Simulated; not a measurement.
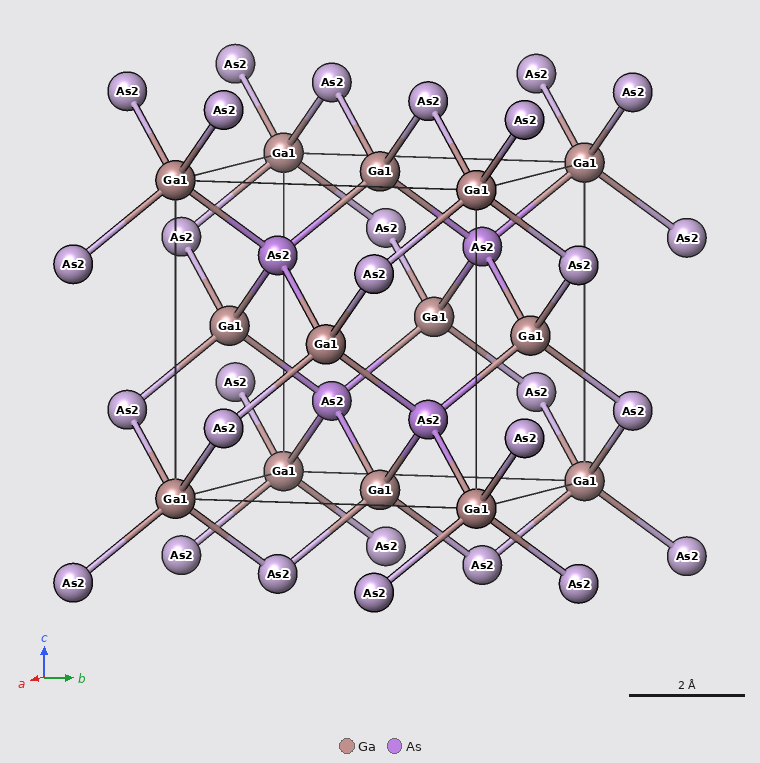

Fig. 1: The structure (ball-and-stick view of the cell 4 times as large as that of the calculation, set on its symmetry axes, seen at an oblique angle; neighbours outside the cell are drawn fainter; atoms are numbered from 1 in the order of the input).

**Single-point calculation of GaAs**

GaAs (F-43m, 2 atoms in the cell), computed with DFT LDA, scalar-relativistic, plane waves, PAW, no spin polarisation.

The structure derives from a Materials Project entry. It belongs to a series of runs on one base structure; here: band edges sought over the zone. Figures and captions count atoms from 1; the log counts them from 0 in places.

Log
```
Engine: dft, aarch64-unknown-linux-gnu
Pseudopotentials: kind: paw
Pseudopotential: Ga, paw, valence charge 13, recommended cutoff 420 eV (normal), Ga.paw
Pseudopotential: As, paw, valence charge 15, recommended cutoff 420 eV (normal), As.paw
Functional definition: SPW92
  exchange = slater_x
  correlation = pw_c
Crystal: 2 atoms, lattice volume = 43.984 Å³
Basis set: ecut = 420 eV, 869 PW (Γ), exchange–correlation on 54×54×54 points (8 copies of the dense FFT grid, shifted against one another)
Bands: 18, of which v1, the nominal top of the filled ones, is band 14 counted from 1 (13 counted from 0)
Symmetry: 24 space group operations
Space group: F-43m (ITA 216), of the structure as read, at distance tolerance 3.5e-5 Å
k-points: 72 of 1728 (time reversal used)
Non-local potential: Ga, projectors of the file, l = 0: 2, l = 1: 2, l = 2: 3, l = 3: 1
Non-local potential: As, projectors of the file, l = 0: 2, l = 1: 2, l = 2: 3, l = 3: 1
PAW form: soft (Blöchl's): semilocal exchange-correlation on the pseudo side does not see the compensation charge
PAW frozen core: Ga, regenerated for the run's functional, and the local potential with it (the file was generated under x = pbe(κ = 0.804, μ = 0.2195149727645171), c = pbe(β = 0.06672455060314922))
PAW frozen core: As, regenerated for the run's functional, and the local potential with it (the file was generated under x = pbe(κ = 0.804, μ = 0.2195149727645171), c = pbe(β = 0.06672455060314922))
PAW one-centre angular grid: Ga, 590 points (default); XC on 64 Gauss nodes
PAW one-centre angular grid: As, 590 points (default); XC on 64 Gauss nodes
Initial density: superposition of atomic densities (neutral atoms: chi_scale 0, normalization atom), corrected by the library's trained network
Initial wavefunctions: pseudopotential atomic-orbital guess
Functional: x = slater, c = lda
SCF iter   1: F=—  HF=-8481.300563 eV  |F-HF|=—  |Δ(HF+E_count)|=         —  Δρ=5.23e-3  dr2=7.73e-3  ethr=1.77e-3  ⟨swp⟩=6.0  Hψ=6131  notcnv=0
preconditioner: auto → none  [insulator: Δε(μ)=0.459 eV  Ē_g=15.596 eV  σ=0.020 eV  W_gap=1.00  n_scr=14 (ndim 8)  ℏωp=23.8 eV  f_vac=0.078  D(μ)=0.00/eV (n_scr^D=0)  ε∞_Penn≈3.3]
SCF iter   2: F=—  HF=-8481.297707 eV  |F-HF|=—  |Δ(HF+E_count)|=   2.86e-3  Δρ=2.55e-3  dr2=1.06e-3  ethr=2.76e-5  ⟨swp⟩=2.5  Hψ=2751  notcnv=0
SCF iter   3: F=—  HF=-8481.297641 eV  |F-HF|=—  |Δ(HF+E_count)|=   6.56e-5  Δρ=6.99e-4  dr2=1.81e-4  ethr=3.78e-6  ⟨swp⟩=2.0  Hψ=2222  notcnv=0
SCF iter   4: F=—  HF=-8481.297569 eV  |F-HF|=—  |Δ(HF+E_count)|=   7.27e-5  Δρ=2.64e-4  dr2=1.35e-5  ethr=6.47e-7  ⟨swp⟩=2.0  Hψ=1956  notcnv=0
SCF iter   5: F=—  HF=-8481.297564 eV  |F-HF|=—  |Δ(HF+E_count)|=   5.10e-6  Δρ=1.51e-5  dr2=1.01e-7  ethr=4.84e-8  ⟨swp⟩=2.1  Hψ=1738  notcnv=0
SCF iter   6: F=-8481.297564 eV  HF=-8481.297564 eV  |F-HF|=4.33e-9  |Δ(HF+E_count)|=  1.09e-10  Δρ=4.55e-6  dr2=4.66e-9  ethr=3.57e-10  ⟨swp⟩=4.9  Hψ=5555  notcnv=0
SCF 1 converged in 6 iterations: F = -8481.297564 eV  dr2 = 4.66e-9
  greatest PAW one-centre occupation: 0.999 electrons in one spin orbital (limit 2), on the As atom at site 1 (counted from 0), in its partial waves of l = 2
```

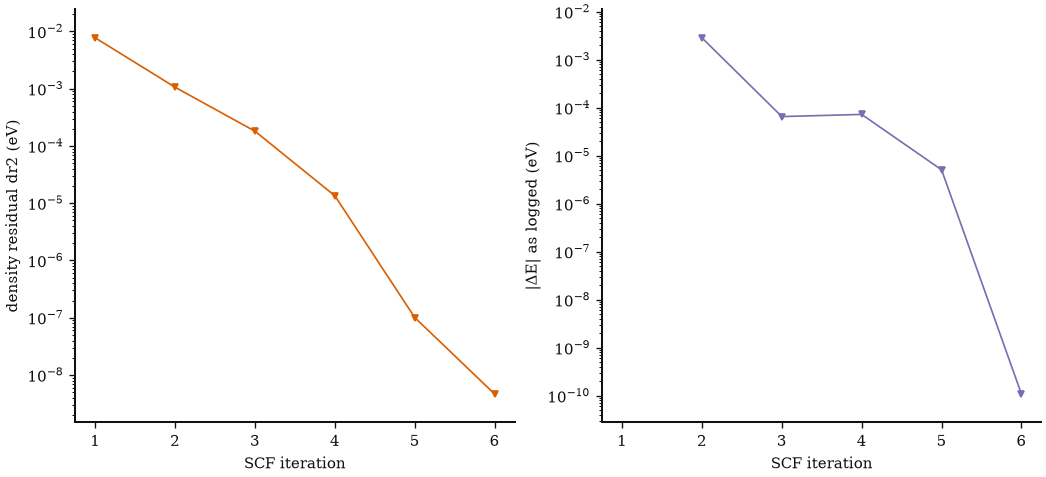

Fig. 2: Convergence of the self-consistent field: density residual dr2 and size of the energy change against the SCF iteration. The residual falls at every step.

```
NSCF: frozen V_eff on 16 k-points
NSCF: frozen V_eff on 16 k-points
NSCF: frozen V_eff on 16 k-points
NSCF: frozen V_eff on 9 k-points
NSCF: frozen V_eff on 5 k-points
NSCF: frozen V_eff on 2 k-points
NSCF: frozen V_eff on 2 k-points
NSCF: frozen V_eff on 2 k-points
NSCF: frozen V_eff on 2 k-points
NSCF: frozen V_eff on 2 k-points
NSCF: frozen V_eff on 2 k-points
NSCF: frozen V_eff on 3 k-points
SCF converged after 6 iterations
Free energy (F): -8481.297564 eV
Harris-Foulkes:  -8481.297564 eV  (|F-HF|=4.33e-9)
Internal energy: -8481.297564 eV  (E = F + TS)
E sigma→0 (E₀):  -8481.297564 eV
Fermi energy:    8.481527 eV
--- Per-component energies (eV) ---
  E_band       = -315.033858
  E_kinetic    = 220.937808
  E_local      = -3887.741450  (includes V_loc(G=0)·N_el)
  E_nonlocal   = -238.591659
  E_hartree    = 1958.216208
  E_xc         = -148.328622
  E_vxc        = -138.914653  (∫ρ·V_xc dr)
  E_paw        = -3666.631059  (= ΣΔE_a)
  E_vpaw       = -187.159836  (= ΣTr[D̂ρ^β])
  E_aug_tail   = -0.000107  (compensation charges beyond the density's cutoff)
  E_ewald      = -2722.962392
  E_core_change = 3.803710  (= ΣΔE_core)
  E_smearing   = -0.000000  (= −TS)
  E_closure    = 0.000000  (closes the sum)
  Σ components = -8481.297564   (vs F -8481.297564, Δ=0.00e0)
--- Forces (eV/Å), atoms counted from 1 ---
  atom   1  Ga    -0.00000000     0.00000000    -0.00000000
  atom   2  As     0.00000000     0.00000000     0.00000000
  max |Σ_I F_I| component: 2.04e-16 eV/Å
--- Stress (GPa, compression-positive) ---
       -0.005718      -0.000000      -0.000000
        0.000000      -0.005718       0.000000
       -0.000000       0.000000      -0.005718
  P = ⅓ Tr σ = -0.0057 GPa (-0.057 kbar)
--- Band table (eV; the first three rows and the last of 72) ---
  k-point 0: bands = ["-27.0885", "-27.0885", "-27.0885", "-27.0775", "-27.0775", "-6.7097", "-6.7097", "-6.7097", "-6.6249", "-6.6249", "-4.7399", "8.2379", "8.2379", "8.2379", "8.7242", "11.9334", "11.9334", "11.9334"]
  k-point 1: bands = ["-27.0885", "-27.0884", "-27.0884", "-27.0774", "-27.0774", "-6.7169", "-6.7079", "-6.7079", "-6.6250", "-6.6250", "-4.6549", "6.9846", "8.1187", "8.1187", "9.5834", "12.0872", "12.1085", "12.1085"]
  k-point 2: bands = ["-27.0884", "-27.0883", "-27.0883", "-27.0774", "-27.0774", "-6.7352", "-6.7033", "-6.7033", "-6.6252", "-6.6252", "-4.4074", "5.4494", "7.8399", "7.8399", "9.8334", "12.4977", "12.4977", "12.8979"]
  k-point 71: bands = ["-27.0882", "-27.0878", "-27.0865", "-27.0776", "-27.0768", "-6.8181", "-6.6757", "-6.6620", "-6.6367", "-6.6212", "-2.0660", "1.4370", "4.5555", "4.7462", "12.8914", "12.8993", "13.6262", "14.2068"]
```

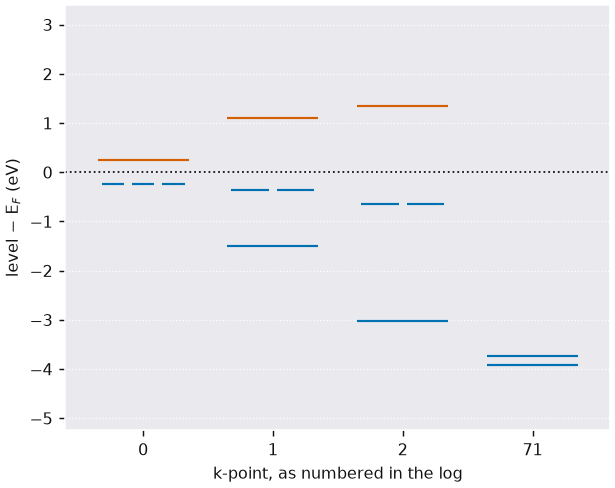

Fig. 3: Kohn–Sham levels near the Fermi level (dotted) at the few k-points that the log prints; levels within 0.02 eV of each other stand side by side. Among these points the highest filled and lowest empty levels are 0.49 eV apart, which is the gap on the mesh.

This output came from the following input.

Input file
```yaml
crystal:
  lattice:
    - [0.0, 2.8016907857, 2.8016907857]
    - [2.8016907857, 0.0, 2.8016907857]
    - [2.8016907857, 2.8016907857, 0.0]
  atoms:
    - { symbol: Ga, position: [0.0, 0.0, 0.0] }
    - { symbol: As, position: [0.75, 0.75, 0.75] }
basis:
  ecutwfc: 420
  xc_grid: 2
kpoints:
  mp_grid: { grid: [12, 12, 12] }
  band_path: { path: [VBM, CBM], npoints: 2 }
hamiltonian:
  xc: lda
scf:
  occupations: { method: gaussian, width: 0.02 }
output:
  forces: true
  stress: true
  eigenvalues: true
```

Command:
```bash
dft run input.yaml --threads 4 --pin off --max-ram 8192MiB --backend cpu --events-out ev --progress --plain --runs-dir out
```

Results in brief

```json
{"quantity": "outcome", "value": "converged"}
{"quantity": "space group (tolerance 0.01 Å)", "value": "F-43m (216)"}
{"quantity": "electrons treated", "value": "28"}
{"quantity": "free energy", "value": "−8481.2976 eV"}
{"quantity": "Fermi energy", "value": "8.482 eV"}
{"quantity": "gap on the k-point mesh", "value": "0.49 eV"}
{"quantity": "gap on the band path", "value": "0.49 eV"}
{"quantity": "pressure", "value": "−0.01 GPa"}
{"quantity": "largest force (length of the vector)", "value": "under 0.001 eV/Å"}
{"quantity": "hardware", "value": "4 threads of Arm Neoverse V1, 24 GiB of memory available, shared host"}
{"quantity": "wall time", "value": "2.9 s (CPU time 9.8 s)"}
{"quantity": "peak memory", "value": "0.38 GiB"}
```
